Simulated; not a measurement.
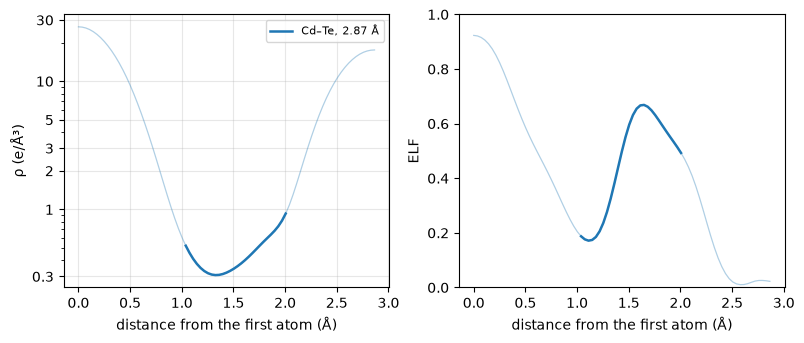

CdTe (slab). Valence electron density and ELF along straight lines between neighbouring atoms. Thin, pale parts lie inside the atomic spheres.

Not relaxed (largest force 1.0 eV/Å).

Level of theory: DFT PBE, scalar-relativistic, plane waves, PAW.

In a PAW calculation such maps are meaningful between the atoms, not at the nuclei.

What can be read from the curves?

Cd–Te (2.87 Å): the density is about 0.32 e/Å³ at the midpoint; the ELF is about 0.50 at the midpoint and 0.15 at its lowest between the atoms.

The PBE single point behind this (12 atoms in its input) took 54 s of wall time on 2 threads of Intel Xeon 6975P-C (Granite Rapids). The host was shared, so the time is rough. The program was a development build.
